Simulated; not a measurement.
## Molecular dynamics, with input and output: CH₅B₂F (part 1 of 2)

System: CH₅B₂F, SMILES BCBF.
Method: RKS PBE-d4/6-31G*.

The geometry comes from this level: PBE0-D4/def2-TZVP. Figures and captions count atoms from 1; the log counts them from 0 in places.

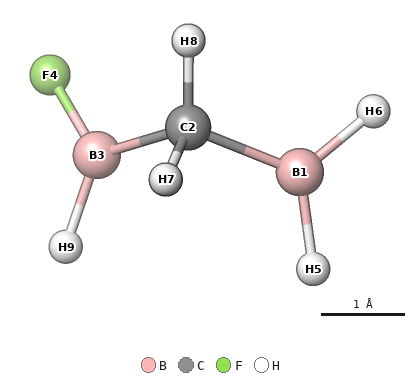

*The starting structure (ball-and-stick view, seen at a tilt; atoms are numbered from 1 in the order of the input).*

Bond lengths as drawn: B–C 1.55 to 1.56 Å, B–F 1.32 Å, B–H 1.20 Å and C–H 1.09 to 1.10 Å.

## Input
```yaml
crystal:
  periodic: [false, false, false]
  atoms:
    - {symbol: B, position_ang: [-0.655610, 1.127690, 0.063914]}
    - {symbol: C, position_ang: [0.111219, -0.103909, 0.608045]}
    - {symbol: B, position_ang: [0.540729, -1.011839, -0.583218]}
    - {symbol: F, position_ang: [-0.019920, -2.201730, -0.742285]}
    - {symbol: H, position_ang: [-0.093957, 1.922086, -0.634498]}
    - {symbol: H, position_ang: [-1.815335, 1.293931, 0.306193]}
    - {symbol: H, position_ang: [1.074310, 0.282961, 0.978532]}
    - {symbol: H, position_ang: [-0.417824, -0.664976, 1.379182]}
    - {symbol: H, position_ang: [1.364788, -0.690515, -1.392864]}
basis:
  gaussian: {orbitals: "6-31G*"}
hamiltonian: {xc: {name: PBE}, dispersion: d4}
md: {timestep: 0.5 fs, n_steps: 30, ensemble: nvt_langevin, temperature: 1500, initial_velocities: maxwell_boltzmann, friction: 0.01, seed: 500}
```

Machine: 2 threads of Arm Neoverse V2, 23 GiB of memory available, shared host.

Launch command:
```bash
dft run in.yaml --threads 2 --pin off --events-out ev --progress --plain --max-ram 4352MiB
```

## Log
```
Functional definition: PBE
  name "PBE"
  cite "Perdew, Burke & Ernzerhof, Phys. Rev. Lett. 77, 3865 (1996) doi:10.1103/PhysRevLett.77.3865"
  parent pbe
  parameter kappa = 0.804
  parameter beta = 0.06672455060314922
  exchange = pbe_x(kappa = kappa, mu = beta*pi^2/3)
  correlation = pbe_c(beta = beta)
801 factors; their error is unknown
mean field evaluation 1: about -5176.4640 eV, gradient 4.9e1 eV
mean field evaluation 2: about -5170.9417 eV, gradient 6.6e1 eV
mean field evaluation 4: about -5181.9894 eV, gradient 2.7e0 eV
mean field evaluation 8: about -5182.0051 eV, gradient 4.0e-2 eV
mean field evaluation 16: about -5181.9437 eV, gradient 4.1e-5 eV
mean field -5181.94365388 eV, -190.4329168326 hartree, gradient 4.1e-5 eV, S^2 0.000000; 0 other end points of the search recorded, 0 dependent functions left out
the calculation of the forces begins
reference -5181.94367776 eV, -190.4329177100 hartree; 15, 15 occupied and 55, 55 virtual orbitals, 801 factors
md step     0: t =     0.00 fs  T =  1333.3 K  F+E_penalty+E_count = -5182.06482592 eV  E_kin = 1.551120 eV  (25 SCF iters)
these checks for a lower state are left out or cut short: starts, cluster_reference, orbital_swaps, neighbouring_geometries, increment
801 factors; their error is unknown
mean field -5181.91105751 eV, -190.4317189379 hartree, gradient 1.3e-5 eV, S^2 0.000000; 0 other end points of the search recorded, 0 dependent functions left out
the calculation of the forces begins
reference -5181.91108134 eV, -190.4317198136 hartree; 15, 15 occupied and 55, 55 virtual orbitals, 801 factors
md step     1: t =     0.50 fs  T =  1202.1 K  F+E_penalty+E_count = -5182.03228386 eV  E_kin = 1.398428 eV  (29 SCF iters, 3 dispersion substeps)
[... from here on the SCF iterations and repeated set-up lines of each step are left out, up to the last step ...]
md step     2: t =     1.00 fs  T =  1240.5 K  F+E_penalty+E_count = -5181.95094355 eV  E_kin = 1.443136 eV  (29 SCF iters, 3 dispersion substeps)
md step     3: t =     1.50 fs  T =  1072.3 K  F+E_penalty+E_count = -5181.84322222 eV  E_kin = 1.247476 eV  (29 SCF iters, 3 dispersion substeps)
md step     4: t =     2.00 fs  T =  1016.5 K  F+E_penalty+E_count = -5181.73981192 eV  E_kin = 1.182516 eV  (30 SCF iters, 3 dispersion substeps)
md step     5: t =     2.50 fs  T =   915.9 K  F+E_penalty+E_count = -5181.66108752 eV  E_kin = 1.065448 eV  (29 SCF iters, 3 dispersion substeps)
md step     6: t =     3.00 fs  T =   833.6 K  F+E_penalty+E_count = -5181.61552567 eV  E_kin = 0.969813 eV  (29 SCF iters, 3 dispersion substeps)
md step     7: t =     3.50 fs  T =   818.0 K  F+E_penalty+E_count = -5181.60100160 eV  E_kin = 0.951594 eV  (29 SCF iters, 3 dispersion substeps)
md step     8: t =     4.00 fs  T =   841.4 K  F+E_penalty+E_count = -5181.59356244 eV  E_kin = 0.978857 eV  (29 SCF iters, 3 dispersion substeps)
md step     9: t =     4.50 fs  T =   873.6 K  F+E_penalty+E_count = -5181.57357776 eV  E_kin = 1.016300 eV  (29 SCF iters, 3 dispersion substeps)
md step    10: t =     5.00 fs  T =   878.7 K  F+E_penalty+E_count = -5181.53577661 eV  E_kin = 1.022177 eV  (29 SCF iters, 3 dispersion substeps)
md step    11: t =     5.50 fs  T =   825.8 K  F+E_penalty+E_count = -5181.48302973 eV  E_kin = 0.960693 eV  (29 SCF iters, 3 dispersion substeps)
md step    12: t =     6.00 fs  T =   800.6 K  F+E_penalty+E_count = -5181.42033040 eV  E_kin = 0.931356 eV  (29 SCF iters, 3 dispersion substeps)
md step    13: t =     6.50 fs  T =   715.0 K  F+E_penalty+E_count = -5181.35428024 eV  E_kin = 0.831757 eV  (29 SCF iters, 3 dispersion substeps)
md step    14: t =     7.00 fs  T =   703.7 K  F+E_penalty+E_count = -5181.28979896 eV  E_kin = 0.818612 eV  (29 SCF iters, 3 dispersion substeps)
md step    15: t =     7.50 fs  T =   695.4 K  F+E_penalty+E_count = -5181.23531132 eV  E_kin = 0.808953 eV  (30 SCF iters, 3 dispersion substeps)
md step    16: t =     8.00 fs  T =   680.5 K  F+E_penalty+E_count = -5181.19757352 eV  E_kin = 0.791610 eV  (30 SCF iters, 3 dispersion substeps)
md step    17: t =     8.50 fs  T =   697.9 K  F+E_penalty+E_count = -5181.17927250 eV  E_kin = 0.811939 eV  (27 SCF iters, 3 dispersion substeps)
md step    18: t =     9.00 fs  T =   681.1 K  F+E_penalty+E_count = -5181.18805824 eV  E_kin = 0.792309 eV  (30 SCF iters, 3 dispersion substeps)
md step    19: t =     9.50 fs  T =   677.3 K  F+E_penalty+E_count = -5181.22253115 eV  E_kin = 0.787939 eV  (30 SCF iters, 3 dispersion substeps)
md step    20: t =    10.00 fs  T =   740.7 K  F+E_penalty+E_count = -5181.28768562 eV  E_kin = 0.861703 eV  (30 SCF iters, 3 dispersion substeps)
md step    21: t =    10.50 fs  T =   798.3 K  F+E_penalty+E_count = -5181.37146335 eV  E_kin = 0.928704 eV  (29 SCF iters, 3 dispersion substeps)
md step    22: t =    11.00 fs  T =   813.5 K  F+E_penalty+E_count = -5181.45116279 eV  E_kin = 0.946340 eV  (29 SCF iters, 3 dispersion substeps)
md step    23: t =    11.50 fs  T =   863.3 K  F+E_penalty+E_count = -5181.51093661 eV  E_kin = 1.004333 eV  (29 SCF iters, 3 dispersion substeps)
md step    24: t =    12.00 fs  T =   840.2 K  F+E_penalty+E_count = -5181.53769750 eV  E_kin = 0.977484 eV  (29 SCF iters, 3 dispersion substeps)
md step    25: t =    12.50 fs  T =   758.3 K  F+E_penalty+E_count = -5181.53345960 eV  E_kin = 0.882166 eV  (29 SCF iters, 3 dispersion substeps)
md step    26: t =    13.00 fs  T =   732.6 K  F+E_penalty+E_count = -5181.51137788 eV  E_kin = 0.852260 eV  (30 SCF iters, 3 dispersion substeps)
md step    27: t =    13.50 fs  T =   706.7 K  F+E_penalty+E_count = -5181.48153204 eV  E_kin = 0.822168 eV  (29 SCF iters, 3 dispersion substeps)
md step    28: t =    14.00 fs  T =   690.3 K  F+E_penalty+E_count = -5181.44723631 eV  E_kin = 0.803037 eV  (29 SCF iters, 3 dispersion substeps)
md step    29: t =    14.50 fs  T =   628.7 K  F+E_penalty+E_count = -5181.41949418 eV  E_kin = 0.731351 eV  (29 SCF iters, 3 dispersion substeps)
these checks for a lower state are left out or cut short: starts, cluster_reference, orbital_swaps, neighbouring_geometries, increment
801 factors; their error is unknown
mean field -5181.28393590 eV, -190.4086726441 hartree, gradient 2.0e-5 eV, S^2 0.000000; 0 other end points of the search recorded, 0 dependent functions left out
the calculation of the forces begins
reference -5181.28396038 eV, -190.4086735435 hartree; 15, 15 occupied and 55, 55 virtual orbitals, 801 factors
801 factors; their error is unknown
mean field evaluation 256: about -5181.3492 eV, gradient 4.7e-2 eV
mean field -5181.28393590 eV, -190.4086726441 hartree, gradient 2.3e-5 eV, S^2 0.000000; 1 other end points of the search recorded, 0 dependent functions left out
the calculation of the forces begins
reference -5181.28396038 eV, -190.4086735435 hartree; 15, 15 occupied and 55, 55 virtual orbitals, 801 factors
md step    30: t =    15.00 fs  T =   620.8 K  F+E_penalty+E_count = -5181.40223664 eV  E_kin = 0.722249 eV  (26 SCF iters, 3 dispersion substeps)
```

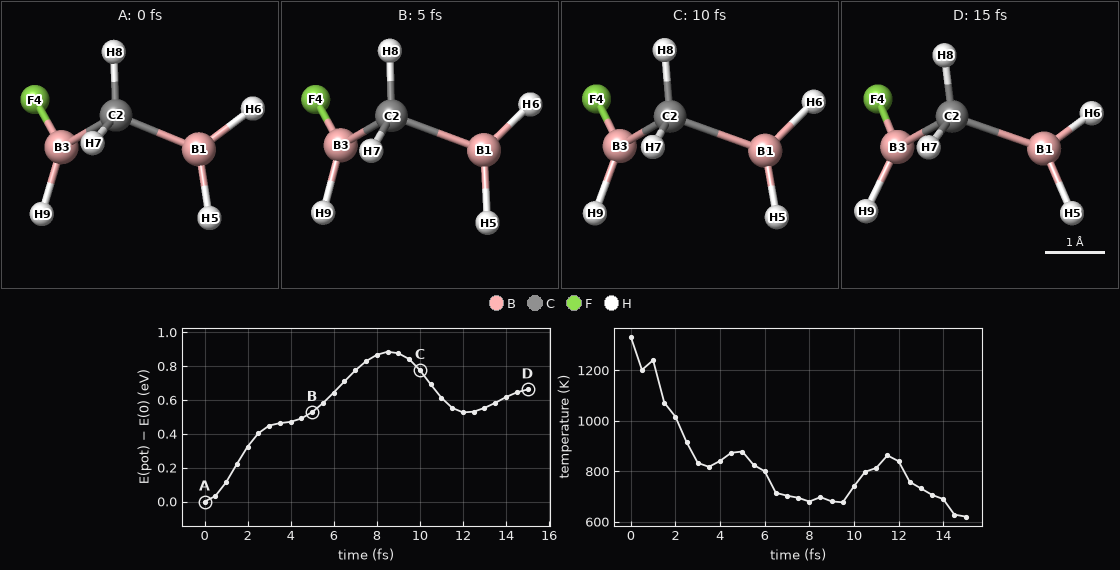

*Frames of the molecular dynamics (ball-and-stick, seen at a tilt) above the curves, on which the letters mark them.*

The trajectory kept here has 31 frames over 15 fs. The temperature starts at 1333 K, ranges from 621 to 1333 K and averages 727 K over the second half. The potential energy ends 0.663 eV above its first value. After an unweighted best fit of the last frame on the first, the root-mean-square displacement is 0.23 Å, and H5 has moved furthest (0.39 Å).

```
Total energy: -5181.40226112 eV, -190.4130210154 hartree
Atom 0 at    -0.905539     1.055398    -0.004240 Å, force     3.322727     0.090591     1.127312 eV/Å
Atom 1 at     0.164201    -0.091163     0.710083 Å, force     0.526642     2.196917    -1.802582 eV/Å
Atom 2 at     0.667575    -0.998753    -0.494714 Å, force    -0.568117    -1.728920    -0.125826 eV/Å
Atom 3 at     0.044697    -2.230607    -0.797133 Å, force     0.973757     2.192474     0.534115 eV/Å
Atom 4 at    -0.562305     2.154628    -0.489183 Å, force     0.444880    -0.995359     0.213829 eV/Å
Atom 5 at    -2.034289     1.006019    -0.013748 Å, force    -2.112998    -0.855081     0.141547 eV/Å
Atom 6 at     1.123816     0.416654     1.100508 Å, force    -1.129531    -0.206705    -0.696890 eV/Å
Atom 7 at    -0.205993    -0.675895     1.528849 Å, force    -0.999473    -0.579312     0.535833 eV/Å
Atom 8 at     1.649907    -0.715807    -1.170988 Å, force    -0.457887    -0.114605     0.072662 eV/Å
Dipole moment:     0.050051     0.140211     0.172527 e Å
```

## Trajectory as extended XYZ (Å, eV, eV/Å), 31 frames, from step=0 to step=30
```
9
Properties=species:S:1:pos:R:3:forces:R:3 step=0 time_fs=0.0 energy=-5182.06483 temperature=1333.3
B    -0.6556    1.1277    0.0639    0.0264  -0.0116  -0.0273
C     0.1112   -0.1039    0.6080   -0.0623   0.0902   0.0464
B     0.5407   -1.0118   -0.5832    0.1488   0.3017  -0.0377
F    -0.0199   -2.2017   -0.7423   -0.2557  -0.5590  -0.0885
H    -0.0940    1.9221   -0.6345    0.1069   0.1636  -0.1348
H    -1.8153    1.2939    0.3062   -0.2401   0.0257   0.0390
H     1.0743    0.2830    0.9785    0.2746   0.1022   0.0875
H    -0.4178   -0.6650    1.3792   -0.1684  -0.1853   0.2649
H     1.3648   -0.6905   -1.3929    0.1697   0.0725  -0.1496
9
Properties=species:S:1:pos:R:3:forces:R:3 step=1 time_fs=0.5 energy=-5182.03228 temperature=1202.1
B    -0.6696    1.1328    0.0613    0.9887  -0.3721  -0.1859
C     0.1160   -0.1101    0.6119    0.3797   1.0279  -0.4268
B     0.5423   -1.0117   -0.5779    0.1243   0.3035   0.0235
F    -0.0173   -2.2022   -0.7455   -0.2143  -0.5129  -0.1236
H    -0.0881    1.9230   -0.6435   -0.0719   0.0507   0.0294
H    -1.8119    1.2708    0.2911   -0.7856   0.1481   0.1475
H     1.0909    0.2973    0.9767   -0.1772  -0.1059  -0.0215
H    -0.4112   -0.6600    1.3622   -0.4913  -0.5499   0.8659
H     1.3704   -0.6669   -1.3653    0.2477   0.0107  -0.3085
9
Properties=species:S:1:pos:R:3:forces:R:3 step=2 time_fs=1.0 energy=-5181.95094 temperature=1240.5
B    -0.6831    1.1378    0.0582    1.8629  -0.6672  -0.3356
C     0.1207   -0.1162    0.6156    0.8222   1.9252  -0.9364
B     0.5443   -1.0120   -0.5726    0.1226   0.3148   0.0530
F    -0.0146   -2.2028   -0.7485   -0.1715  -0.4656  -0.1568
H    -0.0815    1.9245   -0.6532   -0.2565  -0.0653   0.1975
H    -1.8124    1.2487    0.2753   -1.2611   0.2407   0.2336
H     1.1070    0.3104    0.9739   -0.5740  -0.3011  -0.0988
H    -0.4036   -0.6587    1.3453   -0.8479  -0.9233   1.4867
H     1.3779   -0.6441   -1.3379    0.3032  -0.0583  -0.4433
9
Properties=species:S:1:pos:R:3:forces:R:3 step=3 time_fs=1.5 energy=-5181.84322 temperature=1072.3
B    -0.6963    1.1425    0.0548    2.6309  -0.9100  -0.4638
C     0.1258   -0.1219    0.6192    1.0970   2.6642  -1.3771
B     0.5462   -1.0129   -0.5671    0.1309   0.3397   0.0715
F    -0.0120   -2.2036   -0.7511   -0.1354  -0.4303  -0.1882
H    -0.0748    1.9263   -0.6621   -0.4364  -0.1706   0.3547
H    -1.8162    1.2274    0.2595   -1.6602   0.3050   0.2970
H     1.1195    0.3225    0.9683   -0.8397  -0.4501  -0.1187
H    -0.3961   -0.6612    1.3319   -1.1444  -1.2213   1.9995
H     1.3855   -0.6226   -1.3099    0.3573  -0.1266  -0.5749
9
Properties=species:S:1:pos:R:3:forces:R:3 step=4 time_fs=2.0 energy=-5181.73981 temperature=1016.5
B    -0.7090    1.1466    0.0514    3.2821  -1.0915  -0.5699
C     0.1314   -0.1271    0.6224    1.1179   3.1538  -1.6050
B     0.5479   -1.0139   -0.5621    0.1711   0.3683   0.0750
F    -0.0092   -2.2043   -0.7530   -0.1069  -0.4031  -0.2213
H    -0.0700    1.9308   -0.6692   -0.6041  -0.2751   0.5000
H    -1.8219    1.2057    0.2444   -1.9897   0.3448   0.3401
H     1.1268    0.3346    0.9615   -0.9782  -0.5542  -0.0964
H    -0.3908   -0.6668    1.3252   -1.2785  -1.3451   2.2609
H     1.3947   -0.6030   -1.2827    0.3863  -0.1978  -0.6834
9
Properties=species:S:1:pos:R:3:forces:R:3 step=5 time_fs=2.5 energy=-5181.66109 temperature=915.9
B    -0.7211    1.1503    0.0476    3.6917  -1.2226  -0.6266
C     0.1368   -0.1316    0.6254    0.9463   3.4045  -1.5960
B     0.5495   -1.0150   -0.5572    0.2712   0.4189   0.0424
F    -0.0066   -2.2049   -0.7547   -0.0886  -0.3890  -0.2552
H    -0.0658    1.9363   -0.6753   -0.7636  -0.3707   0.6296
H    -1.8328    1.1823    0.2310   -2.1166   0.3635   0.3397
H     1.1318    0.3458    0.9544   -1.0642  -0.6368  -0.0581
H    -0.3885   -0.6751    1.3246   -1.2357  -1.2837   2.2654
H     1.4069   -0.5857   -1.2570    0.3596  -0.2841  -0.7413
9
Properties=species:S:1:pos:R:3:forces:R:3 step=6 time_fs=3.0 energy=-5181.61553 temperature=833.6
B    -0.7320    1.1536    0.0434    3.7941  -1.3377  -0.6144
C     0.1423   -0.1350    0.6284    0.5962   3.4167  -1.3874
B     0.5510   -1.0165   -0.5524    0.3827   0.4753   0.0018
F    -0.0042   -2.2056   -0.7563   -0.0745  -0.3760  -0.2830
H    -0.0618    1.9401   -0.6804   -0.9005  -0.4344   0.7259
H    -1.8494    1.1590    0.2199   -1.9799   0.3728   0.2936
H     1.1352    0.3544    0.9479   -1.0965  -0.6863  -0.0066
H    -0.3892   -0.6855    1.3291   -1.0360  -1.0592   2.0479
H     1.4196   -0.5710   -1.2329    0.3144  -0.3713  -0.7779
9
Properties=species:S:1:pos:R:3:forces:R:3 step=7 time_fs=3.5 energy=-5181.60100 temperature=818.0
B    -0.7418    1.1569    0.0396    3.5767  -1.4548  -0.5314
C     0.1477   -0.1369    0.6310    0.0770   3.2084  -0.9972
B     0.5524   -1.0179   -0.5479    0.4709   0.5052  -0.0294
F    -0.0018   -2.2067   -0.7581   -0.0520  -0.3383  -0.3012
H    -0.0591    1.9435   -0.6817   -1.0000  -0.4603   0.7785
H    -1.8731    1.1379    0.2089   -1.5722   0.3813   0.2095
H     1.1375    0.3604    0.9415   -1.0804  -0.7014   0.0547
H    -0.3924   -0.6979    1.3388   -0.6930  -0.6887   1.6306
H     1.4317   -0.5580   -1.2101    0.2730  -0.4514  -0.8141
9
Properties=species:S:1:pos:R:3:forces:R:3 step=8 time_fs=4.0 energy=-5181.59356 temperature=841.4
B    -0.7510    1.1598    0.0362    3.1378  -1.6003  -0.3988
C     0.1531   -0.1375    0.6338   -0.4947   2.9042  -0.5610
B     0.5540   -1.0186   -0.5437    0.5667   0.5096  -0.0740
F     0.0008   -2.2083   -0.7600   -0.0131  -0.2584  -0.3086
H    -0.0605    1.9454   -0.6797   -1.0468  -0.4412   0.7840
H    -1.9020    1.1182    0.1969   -1.0085   0.3992   0.1149
H     1.1383    0.3658    0.9364   -1.0272  -0.6937   0.1174
H    -0.3958   -0.7113    1.3519   -0.3157  -0.2780   1.1540
H     1.4453   -0.5452   -1.1884    0.2016  -0.5415  -0.8280
9
Properties=species:S:1:pos:R:3:forces:R:3 step=9 time_fs=4.5 energy=-5181.57358 temperature=873.6
B    -0.7597    1.1619    0.0328    2.6060  -1.7828  -0.2405
C     0.1587   -0.1377    0.6367   -1.0601   2.5714  -0.1179
B     0.5561   -1.0187   -0.5397    0.6707   0.4805  -0.1323
F     0.0034   -2.2102   -0.7617    0.0403  -0.1409  -0.3074
H    -0.0664    1.9448   -0.6773   -1.0494  -0.3847   0.7544
H    -1.9334    1.0979    0.1859   -0.4061   0.4333   0.0281
H     1.1382    0.3709    0.9341   -0.9582  -0.6746   0.1696
H    -0.3987   -0.7259    1.3675    0.0547   0.1345   0.6668
H     1.4606   -0.5334   -1.1683    0.1021  -0.6368  -0.8207
```

Timing: the run behind this (9 atoms in its input) needed 25 s of wall time on 2 threads of Arm Neoverse V2. The machine was shared with other jobs. The program was a development build.
